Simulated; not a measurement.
## Run report: LiB₂C₂, single-point calculation

LiB₂C₂ (5 atoms in the cell), computed with DFT PBE, scalar-relativistic, plane waves, PAW, no spin polarisation.

The structure derives from a Materials Project entry. It belongs to a series of runs on one base structure; here: as before, with the keys of group occ set back to the reference's. Figures and captions count atoms from 1; the log counts them from 0 in places.

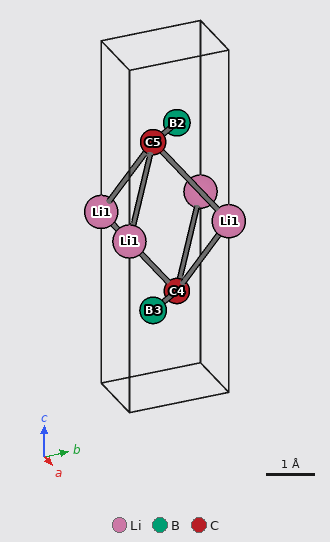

**Figure 1.** The structure as given in the input (ball-and-stick view of the cell of the calculation, seen slightly off an axis; atoms are numbered from 1 in the order of the input).

**Input**
```yaml
crystal:
  lattice:
    - [2.8275203858, 0.0, 0.0]
    - [-1.4137601929, 2.4487044838, 0.0]
    - [0.0, 0.0, 7.4140247565]
  atoms:
    - { symbol: Li, position: [0.0, 0.0, 0.5] }
    - { symbol: B, position: [0.3333333333, 0.6666666667, 0.749813] }
    - { symbol: B, position: [0.6666666667, 0.3333333333, 0.250187] }
    - { symbol: C, position: [0.3333333333, 0.6666666667, 0.258219] }
    - { symbol: C, position: [0.6666666667, 0.3333333333, 0.741781] }
basis:
  ecutwfc: 420
kpoints:
  mp_grid: { grid: [3, 3, 1] }
hamiltonian:
  xc: pbe
scf:
  occupations: { method: gaussian, width: 0.1 }
  max_iter: 80
  convergence: { dr2_threshold: "1e-11 eV" }
output:
  forces: true
  stress: false
  eigenvalues: true
```

Hardware: 1 thread of an x86-64 CPU, shared host.

Launched with:
```bash
dft run input.yaml --threads 1 --pin off --max-ram 1331MiB --backend cpu --events-out ev --progress --plain --runs-dir out
```

**Output**
```
Engine: dft, x86_64-unknown-linux-gnu
Pseudopotentials: kind: paw
Pseudopotential: Li, paw, valence charge 3, recommended cutoff 420 eV (normal), Li.paw
Pseudopotential: B, paw, valence charge 3, recommended cutoff 420 eV (normal), B.paw
Pseudopotential: C, paw, valence charge 4, recommended cutoff 420 eV (normal), C.paw
Functional definition: PBE
  parameter kappa = 0.804
  parameter beta = 0.06672455060314922
  exchange = pbe_x(kappa = kappa, mu = beta*pi^2/3)
  correlation = pbe_c(beta = beta)
Crystal: 5 atoms, lattice volume = 51.333 Å³
Basis set: ecut = 420 eV, 1009 PW (Γ), exchange–correlation on 40×40×100 points (8 copies of the dense FFT grid, shifted against one another)
Bands: 14, of which v1, the nominal top of the filled ones, is band 9 counted from 1 (8 counted from 0)
Symmetry: 12 space group operations
Space group: P-3m1 (ITA 164), of the structure as read, at distance tolerance 3.7e-5 Å
k-points: 3 of 9
Non-local potential: Li, projectors of the file, l = 0: 3, l = 1: 2, l = 2: 1
Non-local potential: B, projectors of the file, l = 0: 2, l = 1: 2, l = 2: 1
Non-local potential: C, projectors of the file, l = 0: 2, l = 1: 2, l = 2: 1
PAW form: soft (Blöchl's): semilocal exchange-correlation on the pseudo side does not see the compensation charge
PAW one-centre angular grid: Li, 110 points (default); XC on 64 Gauss nodes
PAW one-centre angular grid: B, 110 points (default); XC on 64 Gauss nodes
PAW one-centre angular grid: C, 110 points (default); XC on 64 Gauss nodes
Initial density: superposition of atomic densities (neutral atoms: chi_scale 0, normalization atom), corrected by the library's trained network
Initial wavefunctions: pseudopotential atomic-orbital guess
Functional: x = pbe(κ = 0.804, μ = 0.2195149727645171), c = pbe(β = 0.06672455060314922)
SCF iter   1: F=—  HF=-1017.754842 eV  |F-HF|=—  |Δ(HF+E_count)|=         —  Δρ=1.09e-2  dr2=8.61e-2  ethr=1.77e-3  ⟨swp⟩=5.7  Hψ=246  notcnv=0
preconditioner: auto → LDOS  [metal: Δε(μ)=0.078 eV  Ē_g=11.603 eV  σ=0.100 eV  W_gap=0.39  n_scr=4 (ndim 8)  ℏωp=20.1 eV  f_vac=0.033  D(μ)=7.28/eV (n_scr^D=106)  β→1.0]
SCF iter   2: F=—  HF=-1017.743567 eV  |F-HF|=—  |Δ(HF+E_count)|=   1.13e-2  Δρ=8.26e-3  dr2=1.77e-2  ethr=5.06e-4  ⟨swp⟩=2.0  Hψ=72  notcnv=0  defer=1
SCF iter   3: F=—  HF=-1017.745048 eV  |F-HF|=—  |Δ(HF+E_count)|=   1.48e-3  Δρ=3.01e-3  dr2=1.18e-2  ethr=1.04e-4  ⟨swp⟩=1.7  Hψ=49  notcnv=0  defer=1
SCF iter   4: F=—  HF=-1017.744719 eV  |F-HF|=—  |Δ(HF+E_count)|=   3.29e-4  Δρ=1.67e-3  dr2=5.50e-3  ethr=6.92e-5  ⟨swp⟩=1.0  Hψ=39  notcnv=0  defer=1
SCF iter   5: F=—  HF=-1017.744065 eV  |F-HF|=—  |Δ(HF+E_count)|=   6.54e-4  Δρ=7.78e-4  dr2=1.17e-3  ethr=3.24e-5  ⟨swp⟩=1.0  Hψ=39  notcnv=0  defer=1
SCF iter   6: F=—  HF=-1017.743941 eV  |F-HF|=—  |Δ(HF+E_count)|=   1.24e-4  Δρ=5.05e-4  dr2=1.77e-4  ethr=6.88e-6  ⟨swp⟩=1.7  Hψ=41  notcnv=0  defer=1
SCF iter   7: F=—  HF=-1017.743931 eV  |F-HF|=—  |Δ(HF+E_count)|=   1.01e-5  Δρ=2.84e-4  dr2=3.75e-5  ethr=1.04e-6  ⟨swp⟩=1.7  Hψ=45  notcnv=0  defer=1
SCF iter   8: F=—  HF=-1017.743929 eV  |F-HF|=—  |Δ(HF+E_count)|=   1.73e-6  Δρ=1.44e-4  dr2=8.59e-6  ethr=2.20e-7  ⟨swp⟩=2.3  Hψ=60  notcnv=0  defer=1
SCF iter   9: F=—  HF=-1017.743928 eV  |F-HF|=—  |Δ(HF+E_count)|=   6.85e-7  Δρ=1.63e-5  dr2=1.27e-7  ethr=5.05e-8  ⟨swp⟩=2.0  Hψ=55  notcnv=0  defer=1
SCF iter  10: F=—  HF=-1017.743927 eV  |F-HF|=—  |Δ(HF+E_count)|=   1.06e-6  Δρ=3.09e-6  dr2=3.88e-9  ethr=7.45e-10  ⟨swp⟩=2.0  Hψ=60  notcnv=0  defer=1
SCF iter  11: F=—  HF=-1017.743927 eV  |F-HF|=—  |Δ(HF+E_count)|=   1.07e-8  Δρ=6.29e-7  dr2=1.07e-10  ethr=2.28e-11  ⟨swp⟩=2.0  Hψ=61  notcnv=0  defer=1
SCF iter  12: F=-1017.743927 eV  HF=-1017.743927 eV  |F-HF|=2.40e-11  |Δ(HF+E_count)|=  2.86e-10  Δρ=1.48e-7  dr2=5.57e-12  ethr=1.00e-12  ⟨swp⟩=8.0  Hψ=221  notcnv=0
SCF 1 converged in 12 iterations: F = -1017.743927 eV  dr2 = 5.57e-12
  greatest PAW one-centre occupation: 1.000 electrons in one spin orbital (limit 2), on the Li atom at site 0 (counted from 0), in its partial waves of l = 0
```

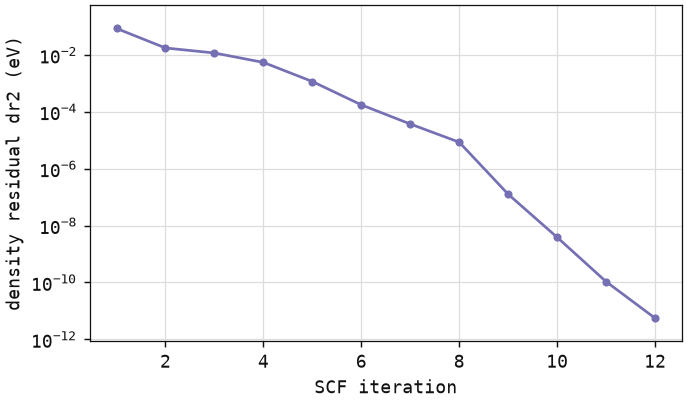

**Figure 2.** Convergence of the self-consistent field: density residual dr2 against the SCF iteration. The residual falls at every step.

```
SCF converged after 12 iterations
Free energy (F): -1017.743927 eV
Harris-Foulkes:  -1017.743927 eV  (|F-HF|=2.40e-11)
Internal energy: -1017.697116 eV  (E = F + TS)
E sigma→0 (E₀):  -1017.720522 eV
Entropy (-TS):   -0.046812 eV (-9.362 meV/atom)
Fermi energy:    4.184307 eV
--- Per-component energies (eV) ---
  E_band       = -102.840612
  E_kinetic    = 287.193318
  E_local      = -543.354718  (includes V_loc(G=0)·N_el)
  E_nonlocal   = 42.940540
  E_hartree    = 172.286913
  E_xc         = -167.216783
  E_vxc        = -203.954344  (∫ρ·V_xc dr)
  E_paw        = -375.715399  (= ΣΔE_a)
  E_vpaw       = -30.239242  (= ΣTr[D̂ρ^β])
  E_aug_tail   = 0.000018  (compensation charges beyond the density's cutoff)
  E_ewald      = -433.831004
  E_smearing   = -0.046812  (= −TS)
  E_closure    = -0.000000  (closes the sum)
  Σ components = -1017.743927   (vs F -1017.743927, Δ=0.00e0)
--- Forces (eV/Å), atoms counted from 1 ---
  atom   1  Li     0.00000000     0.00000000     0.00000000
  atom   2  B      0.00000000    -0.00000000    -0.13971339
  atom   3  B     -0.00000000    -0.00000000     0.13971339
  atom   4  C      0.00000000     0.00000000    -0.00033786
  atom   5  C      0.00000000     0.00000000     0.00033786
  max |Σ_I F_I| component: 7.40e-17 eV/Å
--- Band table (eV) ---
  k-point 0: bands = ["-41.3212", "-9.4138", "-9.1781", "-0.8436", "0.8998", "4.1546", "4.1546", "4.2130", "4.2130", "8.5535", "12.8369", "12.8369", "13.2044", "13.2044"]
  k-point 1: bands = ["-41.2975", "-7.5559", "-7.3042", "-1.1648", "-0.9783", "1.1793", "2.0984", "2.2126", "3.0626", "8.7604", "10.0145", "10.2645", "11.7993", "12.3100"]
  k-point 2: bands = ["-41.2857", "-5.3561", "-5.3561", "-2.2584", "-2.2584", "-1.5218", "-1.5131", "4.2073", "4.2073", "7.0499", "7.0499", "12.9382", "12.9382", "13.1868"]
```

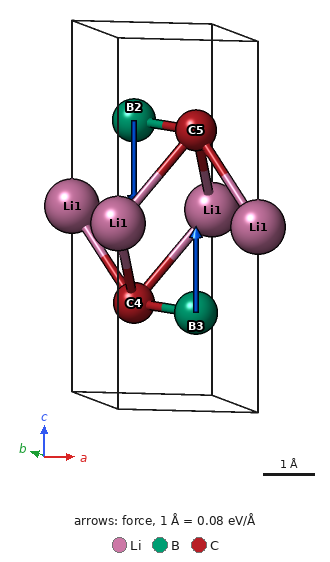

**Figure 3.** Forces on the atoms as blue arrows (ball-and-stick view of the cell of the calculation, seen slightly off an axis; atoms are numbered from 1 in the order of the input). The largest act on B2, B3 (0.14 eV/Å). 

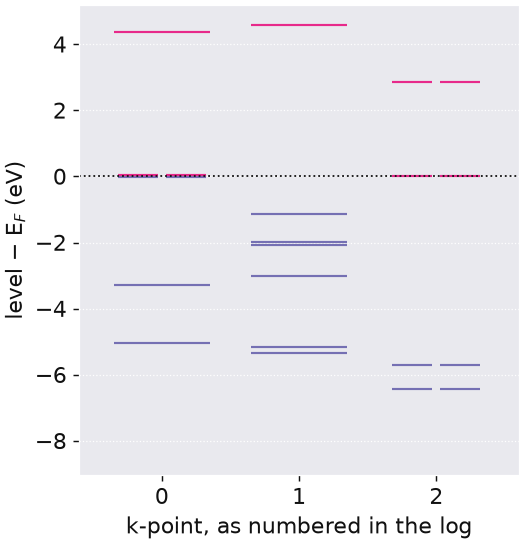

**Figure 4.** Kohn–Sham levels near the Fermi level (dotted) at the few k-points that the log prints; levels within 0.02 eV of each other stand side by side. The system is metallic on the full mesh.

**Summary**

```csv
quantity,value
outcome,converged
space group (tolerance 0.01 Å),P-3m1 (164)
electrons treated,17
free energy,−1017.7439 eV
Fermi energy,4.184 eV
gap on the k-point mesh,none (metallic)
largest force (length of the vector),0.140 eV/Å
wall time,2 s
peak memory,0.28 GiB
```

**Notes**

The k-point mesh is coarse (a preliminary or cheap run), so energies and forces are approximate.
